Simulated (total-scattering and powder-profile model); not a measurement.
# Reading crystallite size from peak widths: FeGe

FeGe (space group P2₁3, No. 198); a = 4.689 Å. The lines were simulated for Cu Kα₁ radiation with everything equal but the crystallites: large ones, ones of 30 nm and 12 nm, and ones with a microstrain of 0.2 %. The left panel shows the shape that the simulation gives one line, without its neighbours; the right one shows the widths of all lines.

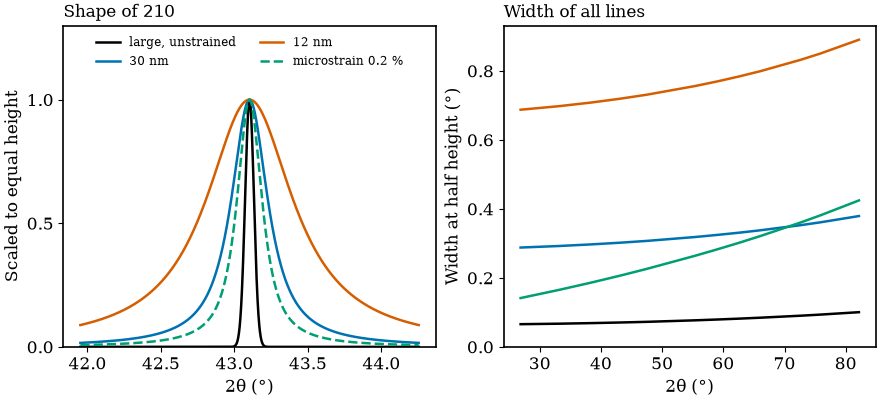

(210) at 43.1° is 0.071° wide for large, unstrained crystallites, which is the instrument's share, and 0.719° for crystallites of 12 nm. Scherrer's formula D = 0.9λ/(β cos θ), with the difference of 0.649° as β, gives 13.2 nm against the 12 nm put in; the two widths don't simply add, since the instrument's part is Gaussian and that of the size Lorentzian. Microstrain, a spread of the lattice constants, broadens lines by 4ε tan θ and so acts most at high angles (0.142° to 0.425° wide over this range at 0.2 %), while the size broadens them by 1/cos θ, nearly evenly at low angles. That difference tells the two apart.
